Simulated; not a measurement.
# SnSe: a two-dimensional strain map

The task, for SnSe: strain the cell in the xy plane and along z independently.

Program: an electronic-structure code. Level of theory: DFT PBE+D3(BJ), scalar-relativistic, plane waves, PAW. These are calculated values, not measurements.

### Step 1. The system as given

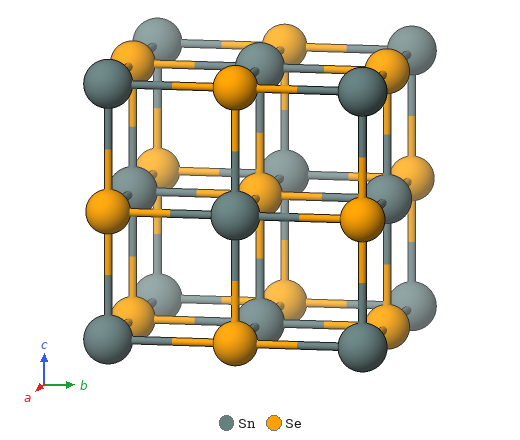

Start, viewed slightly off an axis; tin teal, selenium orange. Atoms on the faces are drawn again on the opposite ones. The cell drawn here is the conventional one.

Coordinates:

```cif
data_structure
_symmetry_space_group_name_H-M 'Fm-3m'
_symmetry_Int_Tables_number 225
_cell_length_a 6.0200
_cell_length_b 6.0200
_cell_length_c 6.0200
_cell_angle_alpha 90.000
_cell_angle_beta 90.000
_cell_angle_gamma 90.000
_cell_volume 218.17
loop_
_atom_site_label
_atom_site_type_symbol
_atom_site_symmetry_multiplicity
_atom_site_Wyckoff_symbol
_atom_site_fract_x
_atom_site_fract_y
_atom_site_fract_z
_atom_site_occupancy
Sn1 Sn 4 a 0.00000 0.00000 0.00000 1
Se1 Se 4 b 0.50000 0.00000 0.00000 1
```

The cell is taken as given, not relaxed at this level.

### Step 2. The undisturbed cell

The input, input.yaml:

```yaml
crystal:
  lattice:
    - [0.0, 3.01, 3.01]
    - [3.01, 0.0, 3.01]
    - [3.01, 3.01, 0.0]
  atoms:
    - { symbol: Sn, position: [0.0, 0.0, 0.0] }
    - { symbol: Se, position: [0.5, 0.5, 0.5] }
basis:
  ecutwfc: 420
kpoints:
  mp_grid: { grid: [10, 10, 10] }
hamiltonian:
  xc: pbe
  dispersion: d3bj
scf:
  occupations: { method: gaussian, width: 0.05 }
output:
  forces: true
  stress: true
  eigenvalues: true
```

Standard output (excerpt; [...] marks lines left out):

```text
Warning: RAYON_NUM_THREADS=1 ignored (pool sized by the plan → 1); use --threads N
[...]
Pseudopotentials: kind: paw
Pseudopotential: Sn, paw, valence charge 14, recommended cutoff 420 eV (normal), Sn.paw
Pseudopotential: Se, paw, valence charge 16, recommended cutoff 420 eV (normal), Se.paw
Functional definition: PBE
[...]
Crystal: 2 atoms, lattice volume = 54.542 Å³
Basis set: ecut = 420 eV, 1067 PW (Γ), exchange–correlation on 60×60×60 points (8 copies of the dense FFT grid, shifted against one another)
Bands: 19, of which v1, the nominal top of the filled ones, is band 15 counted from 1 (14 counted from 0)
Symmetry: 48 space group operations
Space group: Fm-3m (ITA 225), of the structure as read, at distance tolerance 3.8e-5 Å
k-points: 47 of 1000
[...]
SCF iter   1: F=—  HF=-11494.863284 eV  |F-HF|=—  |Δ(HF+E_count)|=         —  Δρ=5.28e-4  dr2=1.27e-4  ethr=1.77e-3  ⟨swp⟩=5.9  Hψ=4300  notcnv=0
[...]
SCF iter   6: F=-11494.862469 eV  HF=-11494.862469 eV  |F-HF|=1.12e-7  |Δ(HF+E_count)|=   8.05e-7  Δρ=1.20e-5  dr2=6.76e-8  ethr=3.33e-10  ⟨swp⟩=3.1  Hψ=4041  notcnv=0
[...]
SCF converged after 6 iterations
Free energy (F): -11494.862469 eV
[...]
E sigma→0 (E₀):  -11494.862469 eV
Fermi energy:    9.326192 eV
[...]
--- Forces (eV/Å), atoms counted from 1 ---
  atom   1  Sn    -0.00000000     0.00000000    -0.00000000
  atom   2  Se     0.00000000    -0.00000000     0.00000000
[...]
--- Stress (GPa, compression-positive) ---
       -1.101892       0.000000       0.000000
       -0.000000      -1.101892       0.000000
        0.000000       0.000000      -1.101892
  P = ⅓ Tr σ = -1.1019 GPa (-11.019 kbar)
--- Band table (eV; the first three rows and the last of 47) ---
  k-point 0: bands = ["-38.5846", "-38.5846", "-38.5830", "-38.5830", "-38.5830", "-12.5291", "-12.5291", "-12.5291", "-12.5264", "-12.5264", "-4.7846", "4.0140", "6.8934", "6.8934", "6.8934", "13.3991", "13.3991", "13.3991", "14.9529"]
[...]
```

Run time: 2.1 s. Hardware: 1 thread of an Arm CPU, shared host; peak memory 0.34 GiB.

Reference values: F = -11494.8625 eV; pressure -1.10 GPa; largest force 0.000 eV/Å; gap on the mesh 0.50 eV.

### Step 3. Next: a two-dimensional strain map

The cell is strained by p along both x and y and by q along z, with fractional coordinates fixed.

### Step 4. Point p = -0.080, q = -0.080

input.yaml, as its differences from that of step 2:

```diff
@@ -2,5 +2,5 @@
   lattice:
-    - [0.0, 3.01, 3.01]
-    - [3.01, 0.0, 3.01]
-    - [3.01, 3.01, 0.0]
+    - [0.0, 2.7692, 2.7692]
+    - [2.7692, 0.0, 2.7692]
+    - [2.7692, 2.7692, 0.0]
   atoms:
```

Standard output (excerpt; [...] marks lines left out):

```text
Warning: RAYON_NUM_THREADS=1 ignored (pool sized by the plan → 1); use --threads N
[...]
[... 4 set-up lines as earlier in the session ...]
[...]
Crystal: 2 atoms, lattice volume = 42.471 Å³
Basis set: ecut = 420 eV, 869 PW (Γ), exchange–correlation on 54×54×54 points (8 copies of the dense FFT grid, shifted against one another)
Bands: 19, of which v1, the nominal top of the filled ones, is band 15 counted from 1 (14 counted from 0)
[... 1 set-up line as earlier in the session ...]
Space group: Fm-3m (ITA 225), of the structure as read, at distance tolerance 3.5e-5 Å
k-points: 47 of 1000
[...]
SCF iter   1: F=—  HF=-11494.313831 eV  |F-HF|=—  |Δ(HF+E_count)|=         —  Δρ=9.58e-4  dr2=1.85e-4  ethr=1.77e-3  ⟨swp⟩=5.8  Hψ=4317  notcnv=0
[...]
SCF iter   6: F=-11494.313042 eV  HF=-11494.313042 eV  |F-HF|=1.87e-9  |Δ(HF+E_count)|=  4.02e-10  Δρ=2.28e-6  dr2=1.57e-9  ethr=4.77e-11  ⟨swp⟩=2.1  Hψ=3161  notcnv=0
[...]
SCF converged after 6 iterations
Free energy (F): -11494.313042 eV
[...]
E sigma→0 (E₀):  -11494.312953 eV
Entropy (-TS):   -0.000178 eV (-0.089 meV/atom)
Fermi energy:    13.767031 eV
[...]
--- Forces (eV/Å), atoms counted from 1 ---
  atom   1  Sn    -0.00000000     0.00000000     0.00000000
  atom   2  Se     0.00000000    -0.00000000    -0.00000000
[...]
--- Stress (GPa, compression-positive) ---
       19.801019      -0.000000       0.000000
        0.000000      19.801019      -0.000000
        0.000000       0.000000      19.801019
  P = ⅓ Tr σ = 19.8010 GPa (198.010 kbar)
--- Band table (eV; the first three rows and the last of 47) ---
  k-point 0: bands = ["-35.2073", "-35.2073", "-35.2032", "-35.2032", "-35.2032", "-8.5259", "-8.5259", "-8.5137", "-8.5137", "-8.5137", "-2.6837", "9.1446", "10.2177", "10.2177", "10.2177", "18.4995", "18.4995", "18.4995", "18.7131"]
[...]
```

It took 1.7 s on 1 thread of an Arm CPU, shared host; peak memory 0.33 GiB.

### Step 5. p = -0.080, q = 0.000

input.yaml, as its differences from that of step 4:

```diff
@@ -2,4 +2,4 @@
   lattice:
-    - [0.0, 2.7692, 2.7692]
-    - [2.7692, 0.0, 2.7692]
+    - [0.0, 2.7692, 3.01]
+    - [2.7692, 0.0, 3.01]
     - [2.7692, 2.7692, 0.0]
```

Standard output (excerpt; [...] marks lines left out):

```text
[...]
SCF converged after 6 iterations
Free energy (F): -11494.512887 eV
[...]
E sigma→0 (E₀):  -11494.512496 eV
Entropy (-TS):   -0.000783 eV (-0.392 meV/atom)
Fermi energy:    12.121449 eV
[...]
--- Forces (eV/Å), atoms counted from 1 ---
  atom   1  Sn     0.00000000     0.00000000     0.00000000
  atom   2  Se    -0.00000000    -0.00000000    -0.00000000
[...]
--- Stress (GPa, compression-positive) ---
       17.380464       0.000000      -0.000000
        0.000000      17.380464      -0.000000
       -0.000000      -0.000000       0.545884
  P = ⅓ Tr σ = 11.7689 GPa (117.689 kbar)
--- Band table (eV; the first three rows and the last of 102) ---
  k-point 0: bands = ["-36.4380", "-36.4338", "-36.4269", "-36.4267", "-36.4267", "-9.9512", "-9.9332", "-9.9323", "-9.9300", "-9.9300", "-3.4657", "7.3260", "8.7105", "8.7105", "9.5107", "15.3193", "16.9420", "17.4832", "17.4832"]
[...]
```

Wall time 3.5 s (1 thread of an Arm CPU, shared host); peak memory 0.36 GiB.

### Step 6. p = -0.080, q = 0.080

input.yaml, as its differences from that of step 5:

```diff
@@ -2,4 +2,4 @@
   lattice:
-    - [0.0, 2.7692, 3.01]
-    - [2.7692, 0.0, 3.01]
+    - [0.0, 2.7692, 3.2508]
+    - [2.7692, 0.0, 3.2508]
     - [2.7692, 2.7692, 0.0]
```

Standard output (excerpt; [...] marks lines left out):

```text
[...]
SCF converged after 6 iterations
Free energy (F): -11494.434219 eV
[...]
E sigma→0 (E₀):  -11494.433718 eV
Entropy (-TS):   -0.001003 eV (-0.501 meV/atom)
Fermi energy:    10.756505 eV
[...]
--- Forces (eV/Å), atoms counted from 1 ---
  atom   1  Sn     0.00000000     0.00000000     0.00000000
  atom   2  Se     0.00000000    -0.00000000    -0.00000000
[...]
--- Stress (GPa, compression-positive) ---
       14.911537       0.000000       0.000000
        0.000000      14.911537       0.000000
        0.000000       0.000000      -5.993115
  P = ⅓ Tr σ = 7.9433 GPa (79.433 kbar)
--- Band table (eV; the first three rows and the last of 102) ---
  k-point 0: bands = ["-37.4828", "-37.4786", "-37.4656", "-37.4656", "-37.4636", "-11.2096", "-11.1704", "-11.1704", "-11.1577", "-11.1525", "-4.2184", "5.8811", "7.4450", "7.4450", "8.6440", "13.1152", "15.4793", "16.3836", "16.5607"]
[...]
```

Wall time 3.7 s (1 thread of an Arm CPU, shared host); peak memory 0.37 GiB.

### Step 7. At p = 0.000, q = -0.080

input.yaml, as its differences from that of step 6:

```diff
@@ -2,5 +2,5 @@
   lattice:
-    - [0.0, 2.7692, 3.2508]
-    - [2.7692, 0.0, 3.2508]
-    - [2.7692, 2.7692, 0.0]
+    - [0.0, 3.01, 2.7692]
+    - [3.01, 0.0, 2.7692]
+    - [3.01, 3.01, 0.0]
   atoms:
```

Standard output (excerpt; [...] marks lines left out):

```text
[...]
SCF converged after 6 iterations
Free energy (F): -11494.694649 eV
[...]
E sigma→0 (E₀):  -11494.694531 eV
Entropy (-TS):   -0.000237 eV (-0.118 meV/atom)
Fermi energy:    10.740642 eV
[...]
--- Forces (eV/Å), atoms counted from 1 ---
  atom   1  Sn    -0.00000000     0.00000000     0.00000000
  atom   2  Se     0.00000000     0.00000000     0.00000000
[...]
--- Stress (GPa, compression-positive) ---
       -0.430742       0.000000       0.000000
        0.000000      -0.430742      -0.000000
        0.000000       0.000000      15.684911
  P = ⅓ Tr σ = 4.9411 GPa (49.411 kbar)
--- Band table (eV; the first three rows and the last of 102) ---
  k-point 0: bands = ["-37.5554", "-37.5492", "-37.5492", "-37.5433", "-37.5418", "-11.2770", "-11.2721", "-11.2636", "-11.2601", "-11.2601", "-4.1608", "5.6202", "7.2828", "8.1816", "8.1816", "14.2924", "14.2924", "15.9379", "15.9379"]
[...]
```

It took 3.6 s on 1 thread of an Arm CPU, shared host; peak memory 0.37 GiB.

### Step 8. At p = 0.000, q = 0.080

input.yaml, as its differences from that of step 7:

```diff
@@ -2,4 +2,4 @@
   lattice:
-    - [0.0, 3.01, 2.7692]
-    - [3.01, 0.0, 2.7692]
+    - [0.0, 3.01, 3.2508]
+    - [3.01, 0.0, 3.2508]
     - [3.01, 3.01, 0.0]
```

Standard output (excerpt; [...] marks lines left out):

```text
Warning: RAYON_NUM_THREADS=1 ignored (pool sized by the plan → 1); use --threads N
[...]
[... 4 set-up lines as earlier in the session ...]
[...]
Crystal: 2 atoms, lattice volume = 58.905 Å³
Basis set: ecut = 420 eV, 1147 PW (Γ), exchange–correlation on 60×60×60 points (8 copies of the dense FFT grid, shifted against one another)
Bands: 19, of which v1, the nominal top of the filled ones, is band 15 counted from 1 (14 counted from 0)
Symmetry: 16 space group operations
Space group: I4/mmm (ITA 139), of the structure as read, at distance tolerance 3.9e-5 Å
k-points: 102 of 1000
[...]
SCF iter   1: F=—  HF=-11494.735880 eV  |F-HF|=—  |Δ(HF+E_count)|=         —  Δρ=9.65e-4  dr2=8.48e-4  ethr=1.77e-3  ⟨swp⟩=6.0  Hψ=9522  notcnv=0
[...]
SCF iter   6: F=-11494.734761 eV  HF=-11494.734761 eV  |F-HF|=7.65e-9  |Δ(HF+E_count)|=   2.96e-7  Δρ=8.06e-6  dr2=2.60e-8  ethr=3.33e-10  ⟨swp⟩=3.2  Hψ=8678  notcnv=0
WARN: dispersion: an atom stands within reach of a switch of its C6 between two reference coordination numbers of its element: through that C6 alone, e_disp changes by 0.025 eV or more while the distances to its neighbours run over a stretch of 0.05 Å that contains this geometry (sites [...]
SCF converged after 6 iterations
Free energy (F): -11494.734761 eV
[...]
E sigma→0 (E₀):  -11494.734761 eV
Fermi energy:    8.228783 eV
[...]
--- Forces (eV/Å), atoms counted from 1 ---
  atom   1  Sn    -0.00000000     0.00000000    -0.00000000
  atom   2  Se     0.00000000    -0.00000000     0.00000000
[...]
--- Stress (GPa, compression-positive) ---
       -1.067382       0.000000       0.000000
        0.000000      -1.067382       0.000000
        0.000000       0.000000      -6.658918
  P = ⅓ Tr σ = -2.9312 GPa (-29.312 kbar)
--- Band table (eV; the first three rows and the last of 102) ---
  k-point 0: bands = ["-39.4678", "-39.4660", "-39.4608", "-39.4608", "-39.4601", "-13.6503", "-13.6415", "-13.6415", "-13.6146", "-13.6079", "-5.3939", "2.7435", "5.7989", "5.7989", "6.4332", "11.0580", "12.6075", "12.6075", "13.6229"]
[...]
```

Wall time 4.1 s (1 thread of an Arm CPU, shared host); peak memory 0.38 GiB.

### Step 9. At p = 0.080, q = -0.080

input.yaml, as its differences from that of step 8:

```diff
@@ -2,5 +2,5 @@
   lattice:
-    - [0.0, 3.01, 3.2508]
-    - [3.01, 0.0, 3.2508]
-    - [3.01, 3.01, 0.0]
+    - [0.0, 3.2508, 2.7692]
+    - [3.2508, 0.0, 2.7692]
+    - [3.2508, 3.2508, 0.0]
   atoms:
```

Standard output (excerpt; [...] marks lines left out):

```text
Warning: RAYON_NUM_THREADS=1 ignored (pool sized by the plan → 1); use --threads N
[...]
[... 4 set-up lines as earlier in the session ...]
[...]
Crystal: 2 atoms, lattice volume = 58.528 Å³
Basis set: ecut = 420 eV, 1137 PW (Γ), exchange–correlation on 60×60×64 points (8 copies of the dense FFT grid, shifted against one another)
Bands: 19, of which v1, the nominal top of the filled ones, is band 15 counted from 1 (14 counted from 0)
[... 2 set-up lines as earlier in the session ...]
k-points: 102 of 1000
[...]
SCF iter   1: F=—  HF=-11494.472975 eV  |F-HF|=—  |Δ(HF+E_count)|=         —  Δρ=1.95e-3  dr2=3.42e-3  ethr=1.77e-3  ⟨swp⟩=6.0  Hψ=9562  notcnv=0
[...]
SCF iter   6: F=-11494.470929 eV  HF=-11494.470929 eV  |F-HF|=2.05e-8  |Δ(HF+E_count)|=   4.80e-7  Δρ=8.15e-6  dr2=1.85e-8  ethr=3.33e-10  ⟨swp⟩=6.1  Hψ=9394  notcnv=0
WARN: dispersion: an atom stands within reach of a switch of its C6 between two reference coordination numbers of its element: through that C6 alone, e_disp changes by 0.025 eV or more while the distances to its neighbours run over a stretch of 0.05 Å that contains this geometry (sites [...]
SCF converged after 6 iterations
Free energy (F): -11494.470929 eV
[...]
E sigma→0 (E₀):  -11494.470648 eV
Entropy (-TS):   -0.000561 eV (-0.280 meV/atom)
Fermi energy:    8.476898 eV
[...]
--- Forces (eV/Å), atoms counted from 1 ---
  atom   1  Sn    -0.00000000     0.00000000     0.00000000
  atom   2  Se     0.00000000    -0.00000000     0.00000000
[...]
--- Stress (GPa, compression-positive) ---
       -5.349141       0.000000      -0.000000
        0.000000      -5.349141      -0.000000
       -0.000000      -0.000000      11.970668
  P = ⅓ Tr σ = 0.4241 GPa (4.241 kbar)
--- Band table (eV; the first three rows and the last of 102) ---
  k-point 0: bands = ["-39.4163", "-39.4066", "-39.4066", "-39.3893", "-39.3888", "-13.5714", "-13.5710", "-13.5259", "-13.5257", "-13.5257", "-5.4550", "2.9824", "4.9391", "6.5429", "6.5429", "11.0925", "11.0925", "13.8012", "13.8012"]
[...]
```

Run time: 4.1 s. Hardware: 1 thread of an Arm CPU, shared host; peak memory 0.39 GiB.

### Step 10. Point p = 0.080, q = 0.000

input.yaml, as its differences from that of step 9:

```diff
@@ -2,4 +2,4 @@
   lattice:
-    - [0.0, 3.2508, 2.7692]
-    - [3.2508, 0.0, 2.7692]
+    - [0.0, 3.2508, 3.01]
+    - [3.2508, 0.0, 3.01]
     - [3.2508, 3.2508, 0.0]
```

Standard output (excerpt; [...] marks lines left out):

```text
Warning: RAYON_NUM_THREADS=1 ignored (pool sized by the plan → 1); use --threads N
[...]
[... 4 set-up lines as earlier in the session ...]
[...]
Crystal: 2 atoms, lattice volume = 63.618 Å³
Basis set: ecut = 420 eV, 1235 PW (Γ), exchange–correlation on 60×60×64 points (8 copies of the dense FFT grid, shifted against one another)
Bands: 19, of which v1, the nominal top of the filled ones, is band 15 counted from 1 (14 counted from 0)
[... 1 set-up line as earlier in the session ...]
Space group: I4/mmm (ITA 139), of the structure as read, at distance tolerance 4.0e-5 Å
k-points: 102 of 1000
[...]
SCF iter   1: F=—  HF=-11494.640217 eV  |F-HF|=—  |Δ(HF+E_count)|=         —  Δρ=9.38e-4  dr2=7.43e-4  ethr=1.77e-3  ⟨swp⟩=6.0  Hψ=9576  notcnv=0
[...]
SCF iter   6: F=-11494.639157 eV  HF=-11494.639157 eV  |F-HF|=3.66e-9  |Δ(HF+E_count)|=   2.82e-7  Δρ=8.92e-6  dr2=3.09e-8  ethr=3.33e-10  ⟨swp⟩=3.3  Hψ=7514  notcnv=0
WARN: dispersion: an atom stands within reach of a switch of its C6 between two reference coordination numbers of its element: through that C6 alone, e_disp changes by 0.025 eV or more while the distances to its neighbours run over a stretch of 0.05 Å that contains this geometry (sites [...]
SCF converged after 6 iterations
Free energy (F): -11494.639157 eV
[...]
E sigma→0 (E₀):  -11494.639131 eV
Entropy (-TS):   -0.000053 eV (-0.027 meV/atom)
Fermi energy:    7.140115 eV
[...]
--- Forces (eV/Å), atoms counted from 1 ---
  atom   1  Sn    -0.00000000     0.00000000     0.00000000
  atom   2  Se     0.00000000     0.00000000    -0.00000000
[...]
--- Stress (GPa, compression-positive) ---
       -6.960978       0.000000      -0.000000
        0.000000      -6.960978      -0.000000
       -0.000000      -0.000000      -1.791174
  P = ⅓ Tr σ = -5.2377 GPa (-52.377 kbar)
--- Band table (eV; the first three rows and the last of 102) ---
  k-point 0: bands = ["-40.2917", "-40.2884", "-40.2884", "-40.2835", "-40.2829", "-14.7044", "-14.6988", "-14.6738", "-14.6738", "-14.6584", "-5.9491", "1.5402", "4.7458", "5.4555", "5.4555", "10.2637", "10.2637", "11.8918", "12.8954"]
[...]
```

Run time: 4.7 s. Hardware: 1 thread of an Arm CPU, shared host; peak memory 0.39 GiB.

### Step 11. At p = 0.080, q = 0.080

input.yaml, as its differences from that of step 10:

```diff
@@ -2,4 +2,4 @@
   lattice:
-    - [0.0, 3.2508, 3.01]
-    - [3.2508, 0.0, 3.01]
+    - [0.0, 3.2508, 3.2508]
+    - [3.2508, 0.0, 3.2508]
     - [3.2508, 3.2508, 0.0]
```

Standard output (excerpt; [...] marks lines left out):

```text
[...]
SCF converged after 6 iterations
Free energy (F): -11494.499173 eV
[...]
E sigma→0 (E₀):  -11494.499172 eV
Entropy (-TS):   -0.000003 eV (-0.002 meV/atom)
Fermi energy:    6.105433 eV
[...]
--- Forces (eV/Å), atoms counted from 1 ---
  atom   1  Sn    -0.00000000    -0.00000000    -0.00000000
  atom   2  Se     0.00000000    -0.00000000     0.00000000
[...]
--- Stress (GPa, compression-positive) ---
       -5.285523      -0.000000      -0.000000
       -0.000000      -5.285523      -0.000000
       -0.000000      -0.000000      -5.285523
  P = ⅓ Tr σ = -5.2855 GPa (-52.855 kbar)
--- Band table (eV; the first three rows and the last of 47) ---
  k-point 0: bands = ["-41.0556", "-41.0556", "-41.0551", "-41.0551", "-41.0551", "-15.6846", "-15.6846", "-15.6846", "-15.6761", "-15.6761", "-6.4542", "0.4026", "4.5015", "4.5015", "4.5015", "9.5572", "9.5572", "9.5572", "12.1810"]
[...]
```

Wall time 2.7 s (1 thread of an Arm CPU, shared host); peak memory 0.35 GiB.

### Step 12. p = -0.080, q = -0.040

input.yaml, as its differences from that of step 11:

```diff
@@ -2,5 +2,5 @@
   lattice:
-    - [0.0, 3.2508, 3.2508]
-    - [3.2508, 0.0, 3.2508]
-    - [3.2508, 3.2508, 0.0]
+    - [0.0, 2.7692, 2.8896]
+    - [2.7692, 0.0, 2.8896]
+    - [2.7692, 2.7692, 0.0]
   atoms:
```

Standard output (excerpt; [...] marks lines left out):

```text
Warning: RAYON_NUM_THREADS=1 ignored (pool sized by the plan → 1); use --threads N
[...]
[... 4 set-up lines as earlier in the session ...]
[...]
Crystal: 2 atoms, lattice volume = 44.318 Å³
Basis set: ecut = 420 eV, 901 PW (Γ), exchange–correlation on 54×54×54 points (8 copies of the dense FFT grid, shifted against one another)
Bands: 19, of which v1, the nominal top of the filled ones, is band 15 counted from 1 (14 counted from 0)
[... 1 set-up line as earlier in the session ...]
Space group: I4/mmm (ITA 139), of the structure as read, at distance tolerance 3.5e-5 Å
k-points: 102 of 1000
[...]
SCF iter   1: F=—  HF=-11494.469593 eV  |F-HF|=—  |Δ(HF+E_count)|=         —  Δρ=8.81e-4  dr2=1.77e-4  ethr=1.77e-3  ⟨swp⟩=5.9  Hψ=9501  notcnv=0
[...]
SCF iter   6: F=-11494.468673 eV  HF=-11494.468673 eV  |F-HF|=7.36e-8  |Δ(HF+E_count)|=   1.32e-8  Δρ=1.49e-5  dr2=5.92e-8  ethr=3.33e-10  ⟨swp⟩=5.3  Hψ=8381  notcnv=0
[...]
SCF converged after 6 iterations
Free energy (F): -11494.468673 eV
[...]
E sigma→0 (E₀):  -11494.468446 eV
Entropy (-TS):   -0.000456 eV (-0.228 meV/atom)
Fermi energy:    12.937068 eV
[...]
--- Forces (eV/Å), atoms counted from 1 ---
  atom   1  Sn    -0.00000000     0.00000000     0.00000000
  atom   2  Se     0.00000000     0.00000000    -0.00000000
[...]
--- Stress (GPa, compression-positive) ---
       18.627664       0.000000       0.000000
        0.000000      18.627664       0.000000
        0.000000       0.000000       7.942395
  P = ⅓ Tr σ = 15.0659 GPa (150.659 kbar)
--- Band table (eV; the first three rows and the last of 102) ---
  k-point 0: bands = ["-35.8477", "-35.8435", "-35.8407", "-35.8391", "-35.8391", "-9.2590", "-9.2542", "-9.2485", "-9.2447", "-9.2447", "-3.0781", "8.1811", "9.4315", "9.4315", "9.8789", "16.7741", "17.7841", "17.9777", "17.9777"]
[...]
```

Wall time 3.3 s (1 thread of an Arm CPU, shared host); peak memory 0.36 GiB.

(Continued in part 2 of 2.)
